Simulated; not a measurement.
## What other settings do to the phonons of In (I4/mmm, 1 atom in the cell)

Which inputs matter for the phonons of In (I4/mmm, 1 atom in the cell), and which break the run?

Method: DFT PBEsol, scalar-relativistic, plane waves, PAW.

## 1. The structure

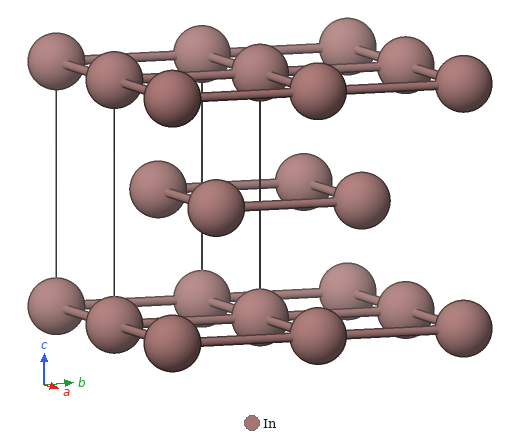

The starting structure, seen slightly off an axis (indium brown). 2×2×1 cells are drawn. This picture shows the conventional cell, with its axes. Some periodic images of atoms are drawn too.

## 2. The dispersion

The cell comes from relaxations at this level that are not shown. Stability and thermal properties need the whole zone. Linear response on a 4×4×4 q mesh gives force constants as far as a supercell of that size would.

input.yaml

```yaml
crystal:
  lattice:
    - [-1.5945393832, 1.5945393832, 2.5108813444]
    - [1.5945393832, -1.5945393832, 2.5108813444]
    - [1.5945393832, 1.5945393832, -2.5108813444]
  atoms:
    - { symbol: In, position: [0.0, 0.0, 0.0] }
kpoints:
  mp_grid: { grid: [16, 16, 16] }
hamiltonian:
  xc: pbesol
scf:
  occupations: { method: methfessel_paxton, width: 0.15 }
output:
  eigenvalues: true
phonons:
  method: dfpt
  qmesh: [4, 4, 4]
  temperatures: { t_max: 1000, t_step: 50 }
  qpath:
    path:
      - [[0.0, 0.0, 0.0], [0.0, 0.0, 0.5], [0.25, 0.25, 0.25], [0.0, 0.5, 0.0], [0.0, 0.0, 0.0], [0.5, 0.5, -0.5], [0.35082265, 0.64917735, -0.35082265]]
      - [[-0.35082265, 0.35082265, 0.35082265], [0.0, 0.0, 0.0]]
      - [[0.0, 0.0, 0.5], [-0.20164531, 0.20164531, 0.5]]
      - [[0.5, 0.5, -0.20164531], [0.5, 0.5, -0.5]]
    npoints: 10
```

On the command line:

```console
$ dft run input.yaml --threads 4 --pin off --max-ram 7168MiB --backend cpu --events-out ev --progress --plain --runs-dir out
```

Numbers of over 12 decimals in the logs are rounded to 6 here.

The log of the run:

```text
Engine: dft, aarch64-unknown-linux-gnu
Pseudopotentials: kind: paw
Pseudopotential: In, paw, valence charge 13, recommended cutoff 420 eV (normal), In.paw
Functional definition: PBEsol
  exchange = pbesol_x
  correlation = pbesol_c
Crystal: 1 atoms, lattice volume = 25.536 Å³
Basis set: ecut = 420 eV, 501 PW (Γ), exchange–correlation on 48×48×48 points (8 copies of the dense FFT grid, shifted against one another)
Bands: 11, of which v1, the nominal top of the filled ones, is band 7 counted from 1 (6 counted from 0)
Symmetry: 16 space group operations
k-points: 349 of 4096
Non-local potential: In, projectors of the file, l = 0: 2, l = 1: 2, l = 2: 2, l = 3: 2
PAW form: soft (Blöchl's): semilocal exchange-correlation on the pseudo side does not see the compensation charge
PAW frozen core: In, regenerated for the run's functional, and the local potential with it (the file was generated under x = pbe(κ = 0.804, μ = 0.219515), c = pbe(β = 0.066725))
PAW one-centre angular grid: In, 590 points (default); XC on 64 Gauss nodes
Initial density: superposition of atomic densities (neutral atoms: chi_scale 0, normalization atom), corrected by the library's trained network
Initial wavefunctions: pseudopotential atomic-orbital guess
Functional: x = pbesol(κ = 0.804, μ = 0.123457), c = pbesol(β = 0.046)
SCF iter   1: F=—  HF=-5525.411591 eV  |F-HF|=—  |Δ(HF+E_count)|=         —  Δρ=3.21e-3  dr2=2.47e-3  ethr=1.77e-3  ⟨swp⟩=5.0  Hψ=22494  notcnv=0
preconditioner: auto → none  [metal: Δε(μ)=0.029 eV  Ē_g=19.742 eV  σ=0.150 eV  W_gap=0.16  n_scr=8 (ndim 8)  ℏωp=26.5 eV  f_vac=0.000  D(μ)=0.30/eV (n_scr^D=0)  sad-step TF]
SCF iter   2: F=—  HF=-5525.409921 eV  |F-HF|=—  |Δ(HF+E_count)|=   1.67e-3  S|Δr|=    0.00e0  Δρ=1.28e-3  dr2=5.12e-4  ethr=1.90e-5  ⟨swp⟩=1.9  Hψ=8049  notcnv=0
SCF iter   3: F=—  HF=-5525.409709 eV  |F-HF|=—  |Δ(HF+E_count)|=   2.12e-4  S|Δr|=    0.00e0  Δρ=3.56e-4  dr2=1.56e-5  ethr=3.94e-6  ⟨swp⟩=2.0  Hψ=5901  notcnv=0  defer=1
SCF iter   4: F=—  HF=-5525.409704 eV  |F-HF|=—  |Δ(HF+E_count)|=   4.90e-6  S|Δr|=    0.00e0  Δρ=7.23e-5  dr2=1.17e-6  ethr=1.20e-7  ⟨swp⟩=2.0  Hψ=5781  notcnv=0
SCF iter   5: F=—  HF=-5525.409704 eV  |F-HF|=—  |Δ(HF+E_count)|=   3.99e-7  S|Δr|=    0.00e0  Δρ=4.17e-6  dr2=5.82e-9  ethr=9.01e-9  ⟨swp⟩=2.0  Hψ=5791  notcnv=0
SCF iter   6: F=—  HF=-5525.409704 eV  |F-HF|=—  |Δ(HF+E_count)|=   1.54e-9  S|Δr|=    0.00e0  Δρ=1.12e-6  dr2=1.62e-10  ethr=4.48e-11  ⟨swp⟩=2.1  Hψ=5812  notcnv=0
SCF iter   7: F=-5525.409704 eV  HF=-5525.409704 eV  |F-HF|=2.73e-12  |Δ(HF+E_count)|=  4.55e-12  S|Δr|=    0.00e0  Δρ=1.48e-7  dr2=2.77e-12  ethr=1.00e-12  ⟨swp⟩=7.3  Hψ=19408  notcnv=0
SCF 1 converged in 7 iterations: F = -5525.409704 eV  dr2 = 2.77e-12
  greatest PAW one-centre occupation: 0.982 electrons in one spin orbital (limit 2), on the In atom at site 0 (counted from 0), in its partial waves of l = 2
NSCF: frozen V_eff on 349 k-points
WARN: eigensolver did not converge in 14 slots of this pass, the one above among them; of largest residual over every band (k=0): 1 band(s) unlocked (lowest unlocked band 10, counted from 0; max residual 4.41e-3 eV among the unlocked bands, 4.41e-3 eV over every band); of lowest unlocked band (k=0): band 10
NSCF: frozen V_eff on 621 k-points
DFPT response loops at q = (0, 0, 0) (fractional): preconditioner auto → Kerker (q_TF=auto, 2.438 Å⁻¹) (partly filled bands, converged f_vac=0.000); β = 1.00, the filter's whole step (`scf.mixing.beta` (0.50) is not read by the response loops under this deck's `scf.mixing.preconditioner`; to damp them name `kerker` or `kerker_dos`, under which they read `scf.mixing.beta`, and type it under 1.00, their step now; both keys bind the ground state too); Broyden in place of MSR1
NSCF: frozen V_eff on 4352 k-points
DFPT response loops at q = (0, 0, 0.25) (fractional): mixed as the last ones told, above
NSCF: frozen V_eff on 2196 k-points
DFPT response loops at q = (0, 0, -0.5) (fractional): mixed as the last ones told, above
NSCF: frozen V_eff on 4352 k-points
DFPT response loops at q = (0, 0.25, 0) (fractional): mixed as the last ones told, above
NSCF: frozen V_eff on 8192 k-points
DFPT response loops at q = (0, 0.25, 0.25) (fractional): mixed as the last ones told, above
NSCF: frozen V_eff on 2196 k-points
DFPT response loops at q = (0, -0.5, 0) (fractional): mixed as the last ones told, above
NSCF: frozen V_eff on 8192 k-points
DFPT response loops at q = (0, -0.5, 0.25) (fractional): mixed as the last ones told, above
NSCF: frozen V_eff on 2096 k-points
DFPT response loops at q = (0.25, 0.25, 0.25) (fractional): mixed as the last ones told, above
NSCF: frozen V_eff on 2320 k-points
DFPT response loops at q = (0.25, 0.25, -0.25) (fractional): mixed as the last ones told, above
NSCF: frozen V_eff on 4352 k-points
DFPT response loops at q = (0.25, -0.5, -0.5) (fractional): mixed as the last ones told, above
NSCF: frozen V_eff on 2320 k-points
DFPT response loops at q = (0.25, -0.25, 0.25) (fractional): mixed as the last ones told, above
NSCF: frozen V_eff on 4352 k-points
DFPT response loops at q = (0.25, -0.25, -0.5) (fractional): mixed as the last ones told, above
NSCF: frozen V_eff on 1242 k-points
DFPT response loops at q = (-0.5, -0.5, -0.5) (fractional): mixed as the last ones told, above
SCF converged after 7 iterations
Stability not checked: this state was not tested for a lower state beside it, because cold or Methfessel-Paxton smearing, or corrected tetrahedra, fill the levels in a way that the test cannot read (fill_not_monotonic; see scf.lower_state_search)
Free energy (F): -5525.409704 eV
Harris-Foulkes:  -5525.409704 eV  (|F-HF|=2.73e-12)
Internal energy: -5525.410190 eV  (E = F + TS)
E sigma→0 (E₀):  -5525.409825 eV
Entropy (-TS):   0.000486 eV (0.486 meV/atom)
Fermi energy:    10.421918 eV
--- Per-component energies (eV) ---
  E_band       = -20.802346
  E_kinetic    = 241.901033
  E_local      = -1061.638251  (includes V_loc(G=0)·N_el)
  E_nonlocal   = 367.380854
  E_hartree    = 415.415207
  E_xc         = -214.245417
  E_vxc        = -100.675005  (∫ρ·V_xc dr)
  E_paw        = -4081.402204  (= ΣΔE_a)
  E_vpaw       = -298.601379  (= ΣTr[D̂ρ^β])
  E_aug_tail   = 0.000025  (compensation charges beyond the density's cutoff)
  E_ewald      = -1193.057339
  E_core_change = 0.235902  (= ΣΔE_core)
  E_smearing   = 0.000486  (= −TS)
  E_closure    = 0.000000  (closes the sum)
  Σ components = -5525.409704   (vs F -5525.409704, Δ=0.00e0)
--- Band table (eV; the first three rows and the last of 349) ---
  k-point 0: bands = [... 3 lower, -4.0584, -3.8946, 0.6970, 21.1705, 21.1705, 21.3989, 22.1206, 24.6080]
  k-point 1: bands = [... 3 lower, -4.0520, -3.9038, 0.8215, 20.3642, 20.6104, 20.7019, 21.5627, 25.0003]
  k-point 2: bands = [... 3 lower, -4.0376, -3.9280, 1.1974, 18.9283, 19.2238, 19.7080, 20.6216, 24.9218]
  k-point 348: bands = [... 3 lower, -3.7791, -3.7791, 7.1215, 7.4665, 15.5493, 15.5493, 19.0371, 19.1575]
--- Phonons (Γ-DFPT): 2 representative perturbations + reference (Σ response iterations 5) ---
  ASR residual: 5.564e-5 → 0.000e0 eV/Å²; symmetrization residual: 1.208e-12 eV/Å²
  ASR residual per site (eV/Å²): 5.56e-5
  Γ frequencies (cm⁻¹): 0.00 0.00 0.00
--- Phonons (arbitrary-q DFPT): 13 irreducible q on the 4×4×4 mesh ---
  q = [0.0000, 0.0000, 0.0000] (star 1, of the zone-centre solve; hermiticity 1.49e-8, symmetrization 1.43e-8): -0.00 0.00 0.00
  q = [0.0000, 0.0000, 0.2500] (star 4, 2 solved perturbations in 3336 linear systems a pass and spin channel, the states on 2176 of 4096 k-point pairs; hermiticity 6.69e-13, symmetrization 4.10e-12): 31.53 51.81 85.81
  q = [0.0000, 0.0000, -0.5000] (star 2, 2 solved perturbations in 1719 linear systems a pass and spin channel, the states on 1098 of 4096 k-point pairs; hermiticity 6.89e-9, symmetrization 3.08e-9): 48.01 83.76 120.07
  q = [0.0000, 0.2500, 0.0000] (star 8, 3 solved perturbations on 2176 of 4096 k-point pairs; hermiticity 8.04e-6, symmetrization 2.36e-13): 19.91 26.82 79.77
  q = [0.0000, 0.2500, 0.2500] (star 16, 3 solved perturbations on 4096 of 4096 k-point pairs: no pair is spared here; hermiticity 1.76e-6, symmetrization 3.11e-16): 47.67 70.26 110.89
  q = [0.0000, -0.5000, 0.0000] (star 4, 3 solved perturbations on 1098 of 4096 k-point pairs; hermiticity 2.28e-6, symmetrization 2.75e-8): 22.59 39.00 120.53
  q = [0.0000, -0.5000, 0.2500] (star 8, 2 solved perturbations in 6272 linear systems a pass and spin channel, the states on 4096 of 4096 k-point pairs; hermiticity 1.10e-5, symmetrization 4.16e-13): 39.60 73.05 92.92
  q = [0.2500, 0.2500, 0.2500] (star 2, 2 solved perturbations in 1637 linear systems a pass and spin channel, the states on 1048 of 4096 k-point pairs; hermiticity 2.77e-13, symmetrization 3.70e-13): 51.61 104.23 104.23
  q = [0.2500, 0.2500, -0.2500] (star 2, 2 solved perturbations in 1808 linear systems a pass and spin channel, the states on 1160 of 4096 k-point pairs; hermiticity 3.91e-13, symmetrization 7.10e-13): 28.51 28.51 79.11
  q = [0.2500, -0.5000, -0.5000] (star 8, 3 solved perturbations on 2176 of 4096 k-point pairs; hermiticity 2.86e-6, symmetrization 6.81e-9): 34.11 72.37 99.41
  q = [0.2500, -0.2500, 0.2500] (star 4, 3 solved perturbations on 1160 of 4096 k-point pairs; hermiticity 4.31e-13, symmetrization 4.53e-13): 26.57 67.19 111.12
  q = [0.2500, -0.2500, -0.5000] (star 4, 2 solved perturbations in 3336 linear systems a pass and spin channel, the states on 2176 of 4096 k-point pairs; hermiticity 8.44e-7, symmetrization 3.63e-7): 73.61 84.37 93.71
  q = [-0.5000, -0.5000, -0.5000] (star 1, 2 solved perturbations in 970 linear systems a pass and spin channel, the states on 621 of 4096 k-point pairs; hermiticity 1.25e-7, symmetrization 9.95e-8): 48.35 48.35 104.37
  sum rule: each row above includes the acoustic sum rule's correction from the zone centre's row sums; it moved no ω² by more than (0.36 cm⁻¹)²
  mesh force constants: q→R imaginary residual 0.00e0; ASR residual 5.564e-5 → 0.000e0 eV/Å²; symmetrization residual 8.882e-16 eV/Å²
  interpolated dispersion: 94 rows × 3 modes
  density of states and harmonic sums: on the 24×24×28 q-mesh, interpolated from the force constants of a 4×4×4 supercell (no non-analytic term)
  largest difference from the sums on the solved wave vectors: F 1.11e-2 eV, S 1.50e-5 and C_V 3.92e-6 eV/K
  zero-point energy: 0.012386 eV/cell   skipped modes (ω ≤ 0): 10, of them read as no rigid motion or as one in doubt: 7 (1.240e-3 modes/cell left out, lowest -4.21 cm⁻¹)   left out of the sums: 4.75e-4 of the cell's modes: C_V's classical limit lies that fraction below 3 k_B per atom; for a crystal, a wire or a layer, F and S can be off by more, and a phonons.interpolated_qmesh denser along its periods is the remedy for the sampling
```

Run time: 8.8 min. Hardware: 4 threads of Arm Neoverse N1, shared host; peak memory 2.8 GiB; 33 min of CPU time.

The column dr2 measures how far the density is from self-consistency, as an energy; F and HF (Harris–Foulkes) agree once it is small.

This step gave:

- volume per atom: 25.54 Å³
- gap on the k-mesh: 0 eV
- sum-rule residual before enforcement: 5.56e-5 eV/Å²
- lowest frequency on the path: -3.810 cm⁻¹
- highest frequency on the path or at a solved wavevector: 120.5 cm⁻¹
- lowest mode on the q mesh (acoustic modes at Γ apart): 19.91 cm⁻¹

Frequencies (cm⁻¹) solved at each irreducible wavevector; negative means imaginary. Frequencies by wavevector, by row:

```
q in reciprocal lattice units  star  mode 1  mode 2  mode 3
                        0 0 0     1       0       0       0
                     0 0 0.25     4    31.5    51.8    85.8
                     0 0 -0.5     2      48    83.8   120.1
                     0 0.25 0     8    19.9    26.8    79.8
                  0 0.25 0.25    16    47.7    70.3   110.9
                     0 -0.5 0     4    22.6      39   120.5
                  0 -0.5 0.25     8    39.6      73    92.9
               0.25 0.25 0.25     2    51.6   104.2   104.2
              0.25 0.25 -0.25     2    28.5    28.5    79.1
               0.25 -0.5 -0.5     8    34.1    72.4    99.4
              0.25 -0.25 0.25     4    26.6    67.2   111.1
              0.25 -0.25 -0.5     4    73.6    84.4    93.7
               -0.5 -0.5 -0.5     1    48.4    48.4   104.4
```

Symmetry leaves 13 wavevectors to solve. The lowest mode among them, the acoustic zeros apart, lies at q = (0, 0.25, 0) and is real, 19.9 cm⁻¹.

## 3. Test: a larger cell

The change under test: a larger cell. A larger cell should soften most modes. Against the base run the input also has a 2×2×2 q mesh and a cap on SCF iterations.

Changes to input.yaml since step 2:

```diff
@@ -2,5 +2,5 @@
   lattice:
-    - [-1.5945393832, 1.5945393832, 2.5108813444]
-    - [1.5945393832, -1.5945393832, 2.5108813444]
-    - [1.5945393832, 1.5945393832, -2.5108813444]
+    - [-1.6902117462, 1.6902117462, 2.6615342251]
+    - [1.6902117462, -1.6902117462, 2.6615342251]
+    - [1.6902117462, 1.6902117462, -2.6615342251]
   atoms:
@@ -13,2 +13,3 @@
   occupations: { method: methfessel_paxton, width: 0.15 }
+  max_iter: 50
 output:
@@ -17,3 +18,3 @@
   method: dfpt
-  qmesh: [4, 4, 4]
+  qmesh: [2, 2, 2]
   temperatures: { t_max: 1000, t_step: 50 }
```

The log of the run:

```text
[...]
Crystal: 1 atoms, lattice volume = 30.414 Å³
Basis set: ecut = 420 eV, 565 PW (Γ), exchange–correlation on 48×48×48 points (8 copies of the dense FFT grid, shifted against one another)
Bands: 11, of which v1, the nominal top of the filled ones, is band 7 counted from 1 (6 counted from 0)
Symmetry: 16 space group operations
k-points: 349 of 4096
[...]
SCF iter   1: F=—  HF=-5525.319620 eV  |F-HF|=—  |Δ(HF+E_count)|=         —  Δρ=2.40e-3  dr2=1.73e-3  ethr=1.77e-3  ⟨swp⟩=5.0  Hψ=22378  notcnv=0
[...]
SCF iter   9: F=-5525.317988 eV  HF=-5525.317988 eV  |F-HF|=3.64e-12  |Δ(HF+E_count)|=  9.09e-12  S|Δr|=    0.00e0  Δρ=2.47e-8  dr2=1.34e-13  ethr=1.00e-12  ⟨swp⟩=6.2  Hψ=15001  notcnv=0
SCF 1 converged in 9 iterations: F = -5525.317988 eV  dr2 = 1.34e-13
[...]
NSCF: frozen V_eff on 349 k-points
[...]
SCF converged after 9 iterations
[...]
Free energy (F): -5525.317988 eV
[...]
Internal energy: -5525.318103 eV  (E = F + TS)
E sigma→0 (E₀):  -5525.318017 eV
Entropy (-TS):   0.000115 eV (0.115 meV/atom)
Fermi energy:    8.092166 eV
[...]
--- Band table (eV; the first three rows and the last of 349) ---
  k-point 0: bands = [... 3 lower, -6.2560, -6.1500, -0.4668, 17.3464, 17.3464, 17.4186, 19.4111, 20.8316]
  k-point 1: bands = [... 3 lower, -6.2518, -6.1554, -0.3584, 16.6923, 16.8620, 16.9014, 18.7307, 21.4194]
  k-point 2: bands = [... 3 lower, -6.2421, -6.1699, -0.0321, 15.4835, 15.7746, 15.9366, 17.7425, 21.3456]
  k-point 348: bands = [... 3 lower, -6.0799, -6.0799, 4.6986, 5.8069, 12.7402, 12.7402, 15.8062, 15.9761]
[...]
ASR residual: 3.311e-6 → 0.000e0 eV/Å²; symmetrization residual: 9.860e-13 eV/Å²
  ASR residual per site (eV/Å²): 3.31e-6
  Γ frequencies (cm⁻¹): 0.00 0.00 0.00
--- Phonons (arbitrary-q DFPT): 4 irreducible q on the 2×2×2 mesh ---
[...]
interpolated dispersion: 94 rows × 3 modes
[...]
zero-point energy: 0.007998 eV/cell   skipped modes (ω ≤ 0): 3   left out of the sums: 7.95e-5 of the cell's modes: C_V's classical limit lies that fraction below 3 k_B per atom; for a crystal, a wire or a layer, F and S can be off by more, and a phonons.interpolated_qmesh denser along its periods is the remedy for the sampling
```

It took 86 s on 4 threads; peak memory 1.1 GiB; 5.3 min of CPU time.

The run finished. A setting was moved off its sound value on purpose, so it serves as a test and not as the result.

The fault put into the input: a cell 6 % too long on each side.

[end of part 1 of 2]

[Logs are printed without paths, hosts, clocks, repeated set-up lines and the standing remarks that a program may print on its own settings, such as how far it seeks lower states.]

[Hosts, paths, dates, database ids (printed as entryN), source tags and the programs' standing remarks are cut or masked in the printed files.]
